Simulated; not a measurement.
# Charge state 0 of Zr_Si in SiC (F-43m), part 2 of 2

Aim: the structure, spin and electronic states of Zr_Si in SiC (F-43m) with charge 0. The model is a cell of 54 host atoms with 1 Si taken out and 1 Zr put in.

Plane-wave PAW DFT, r2SCAN; relaxation and single points of a defect supercell.

So far: The starting structure; Relaxing the atoms, r2SCAN.

### 3. Single point on the relaxed structure

Level of this step: plane-wave PAW DFT, r2SCAN; single point of a neutral defect supercell on the structure relaxed with r2SCAN; PAW set soft_1.

This run also reports how far each state near the gap is spread.

Input file q0.point/input.yaml:

```yaml
crystal:
  checkpoint: "../q0.relax.run"
  host: checkpoint
basis:
  ecutwfc: 500
  xc_grid: 2
hamiltonian:
  xc: r2scan
  pseudopotentials: { kind: paw, paw: { folder: soft_1 } }
kpoints:
  mp_grid: { grid: [2, 2, 2], shift: [0.5, 0.5, 0.5] }
scf:
  occupations: { method: fixed }
  max_iter: 100
output:
  forces: true
  eigenvalues: true
  charged_corrections:
    epsilon: 7.06
    static_epsilon: 10.43
    defect_position: [0.333333, 0.666667, 0.666667]
  eigenstates: { localisation: true }
  populations: true
  band_densities: [{ bands: [v1, v1] }, { bands: [c1, c1] }]
  write_density: true
  write_potential: true
  volumetric_format: npy
checkpoint:
  read: "../q0.relax.run"
  write: "../q0.point.run"
  compress: false
  write_wavefunctions: false
  write_every: 100000
```

Launch:

```
$ dft run input.yaml --threads 4 --pin off --max-ram 7536MiB --backend cpu --events-out ev --progress --plain --runs-dir out
```

Numbers of over 12 decimals in the logs are rounded to 6 here.

The program printed:

```text
[...]
crystal.checkpoint: the structure is that of <dir>, a `relax` run, at its step 5: its result, under r2scan at a charge of 0 e; 54 atoms read, 0 with a starting moment; crystal.structure_sha256 for this input is
[...]
Crystal: 54 atoms, lattice volume = 558.142 Å³
Basis set: ecut = 500 eV, 14163 PW (Γ), exchange–correlation on 144×144×144 points (8 copies of the dense FFT grid, shifted against one another)
Bands: 166, of which v1, the nominal top of the filled ones, is band 112 counted from 1 (111 counted from 0)
Symmetry: 1 space group operations
[...]
k-points: 4 of 8 (time reversal used)
[...]
SCF iter   1: F=—  HF=-27619.571246 eV  |F-HF|=—  |Δ(HF+E_count)|=         —  Δρ=2.18e-6  dr2=2.39e-8  dr2_τ=4.91e-10  ethr=3.38e-11  ⟨swp⟩=3.0  Hψ=1558  notcnv=0
[...]
SCF iter   2: F=-27619.571246 eV  HF=-27619.571246 eV  |F-HF|=5.64e-9  |Δ(HF+E_count)|=   9.47e-9  Δρ=1.40e-6  dr2=1.02e-8  dr2_τ=1.91e-10  ethr=1.07e-11  ⟨swp⟩=7.0  Hψ=3208  notcnv=0
SCF 1 converged in 2 iterations: F = -27619.571246 eV  dr2 = 1.02e-8
[...]
SCF converged after 2 iterations
Free energy (F): -27619.571246 eV
[...]
Internal energy: -27619.571246 eV  (E = F + TS)
E sigma→0 (E₀):  -27619.571246 eV
Fermi energy:    9.585407 eV
[...]
--- Forces (eV/Å), atoms counted from 1 ---
  atom   1  Si    -0.00175879     0.00005450     0.00014904
  atom   2  C      0.00048548     0.00096687    -0.00119873
  [... 10 atoms left out ...]
  atom  13  Si     0.00282826    -0.00316236    -0.00347735
  [... 3 atoms left out ...]
  atom  17  Si    -0.00149453    -0.00191911    -0.00287001
  atom  18  C      0.00081335    -0.00291654    -0.00253300
  [... 6 atoms left out ...]
  atom  25  Si    -0.00015414     0.00238238    -0.00264626
  [... 3 atoms left out ...]
  atom  29  Si    -0.00277476    -0.00498836    -0.00300045
  atom  30  C     -0.00345986    -0.00024147    -0.00326616
  [... 3 atoms left out ...]
  atom  34  C     -0.00270042    -0.00067787    -0.00016967
  atom  35  Zr     0.00748302     0.00881701     0.00467833
  atom  36  C      0.00071416     0.00137279     0.00186291
  [... 10 atoms left out ...]
  atom  47  Si    -0.00614797     0.00218887     0.00254158
  [... 7 atoms left out ...]
  max |Σ_I F_I| component: 1.99e-3 eV/Å
--- Band table (eV) ---
[...]
[... further k-points left out ...]
--- Löwdin populations: 54 sites ---
  site symbol       q [e]
     0     Si      2.9511
     1      C      4.9701
  [... 10 atoms left out ...]
    12     Si      2.9474
  [... 3 atoms left out ...]
    16     Si      2.9462
    17      C      4.9786
  [... 6 atoms left out ...]
    24     Si      2.9474
  [... 3 atoms left out ...]
    28     Si      2.9462
    29      C      4.9786
  [... 3 atoms left out ...]
    33      C      4.9786
    34     Zr     10.9395
    35      C      4.9789
  [... 10 atoms left out ...]
    46     Si      2.9474
  [... 7 atoms left out ...]
  spilling = 0.009731 (of n_electrons = 224.000000)
--- Band densities, each state counted as filled ---
  window                                       electrons  max residual (eV)  cut levels
  bands: [v1, v1]                               2.000000             1.5e-9           1
  bands: [c1, c1]                               2.000000             7.0e-5           0
```

The job ended after 25 s (4 threads of Arm Neoverse V1, shared host; peak memory 2.4 GiB; 97 s of CPU time).

From eigenstates.tsv, first k-point; energies on the run's zero. The participation number counts the atoms that a state is spread over, of 54; bands count from 0.

```tsv
spin	band	energy (eV)	occupation	participation	largest share on	share
both	106	8.921	2.00	32.9	C12	0.08
both	107	9.274	2.00	18.3	C30	0.16
both	108	9.275	2.00	18.7	C34	0.15
both	109	9.278	2.00	9.7	C36	0.27
both	110	9.555	2.00	39.0	C24	0.04
both	111	9.555	2.00	39.0	C32	0.04
both	112	12.499	0.00	47.3	Zr35	0.05
both	113	12.566	0.00	45.3	Zr35	0.06
both	114	12.566	0.00	45.3	Zr35	0.06
both	115	13.011	0.00	17.2	Zr35	0.21
both	116	13.011	0.00	17.2	Zr35	0.21
```

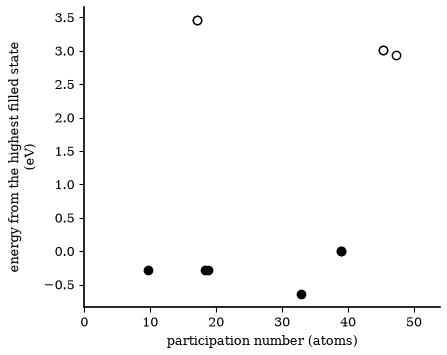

States next to the filling edge at the first k-point: energy against spread. Filled marks are occupied, open marks empty.

Under r2SCAN at the first k-point of a 2×2×2 shifted mesh, the highest filled state is spread over 39 of 54 atoms, and the lowest empty one, 2.94 eV above it, is spread over 47 of 54 atoms.

Valence electrons by atom (Löwdin), nearest atoms first, with the excess over far atoms of the same element, which can also hold differences between inequivalent host sites (the log counts sites from 0):

```tsv
atom	distance from the centre (Å)	electrons	excess
Zr35	0.01	10.939	-
C30	2.08	4.979	0.009
C18	2.09	4.979	0.009
C34	2.09	4.979	0.009
C36	2.10	4.979	0.009
Si29	3.10	2.946	-0.001
Si25	3.10	2.947	0.000
Si47	3.10	2.947	0.000
```

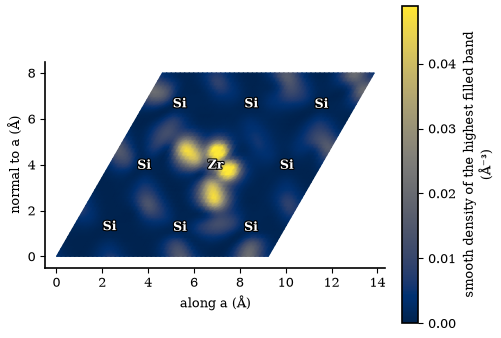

Smooth density of the highest filled band in the ac plane at fractional y = 0.667, through the centre, with atoms of Si and Zr within 0.45 Å of it.

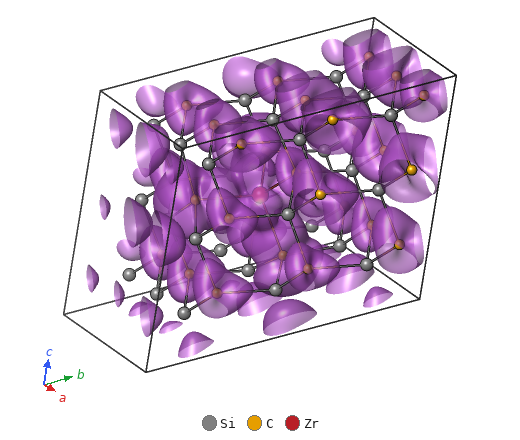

Surface of smooth density of the highest filled band = 0.0057 Å⁻³, which holds about 70 % of the integral of its size.

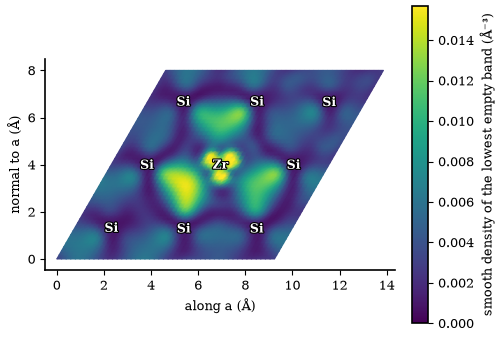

Smooth density of the lowest empty band in the ac plane at fractional y = 0.667, through the centre, with atoms of Si and Zr within 0.45 Å of it.

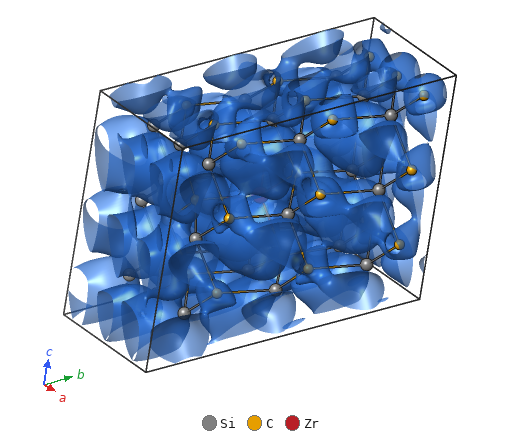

Surface of smooth density of the lowest empty band = 0.0035 Å⁻³, which holds about 70 % of the integral of its size.

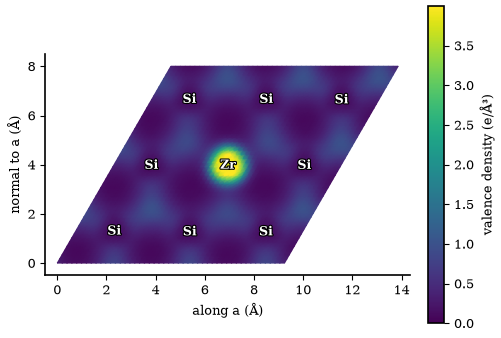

Valence density in the ac plane at fractional y = 0.667, through the centre, with atoms of Si and Zr within 0.45 Å of it. It is the smooth field of the valence electrons, not physical close to the nuclei.

From the caveats of place-levels on the r2SCAN run of this state at a 2×2×2 shifted mesh, each cut to its opening words:

- charge 0: its alignment with the host at atomic sites is doubtful: the mean over the far sites moves by +0.1420 eV from their farther parts to their nearer, more than [...]

### 4. Results

```yaml
charge: 0
total_moment: none, the run has no spin polarisation
energy_gained_in_the_first_finished_relaxation_of_this_state_as_set_up: 4.10 eV, from the randomly displaced start
largest_displacement_from_the_ideal_sites: 0.20 Å
neighbours_of_zr35: C 2.09, C 2.09, C 2.09, C 2.09, Si 3.11, Si 3.11, Si 3.11, Si 3.11, Si 3.11, Si 3.11, Si 3.11, Si 3.11, Si 3.11, Si 3.11 Å
move_of_zr35_off_its_site: 0.00 Å
highest_filled_state_at_the_first_k_point: spread over 39 of 54 atoms
lowest_empty_state_at_the_first_k_point: 2.94 eV above it, spread over 47 of 54 atoms
```

**Reading.** At charge 0 the cell relaxes by 4.10 eV from its start (a figure that depends in part on that start) in its first finished relaxation; after the last one (r2SCAN) atoms stand up to 0.20 Å from the ideal sites; at the first k-point the highest filled state is spread over 39 of 54 atoms and the lowest empty one lies 2.94 eV above it. place-levels (r2SCAN) holds charge 0 at 0 μB, and puts (+1/0) at -0.06 eV (with band filling) and (0/−1) at 1.77 eV (with band filling) above the valence top, with a gap of 1.71 eV. The energy fell by 4.096 eV from the randomly displaced start; against the sites as typed, C36 ends farthest off, by 0.20 Å, once the mean shift is taken out. Limits: r2SCAN makes the gap too small and tends to spread out bound carriers.

[Logs are printed without paths, hosts, clocks, repeated set-up lines and the standing remarks that a program may print on its own settings, such as how far it seeks lower states.]

[Hosts, paths, dates, database ids (printed as entryN), source tags and the programs' standing remarks are cut or masked in the printed files.]

[A defect's name tells the site on which it was built; relaxed atoms can leave that site.]

[For some hosts the program warned that the k-mesh of the response run may be too coarse for force constants and the static dielectric constant; such warnings are not shown here.]
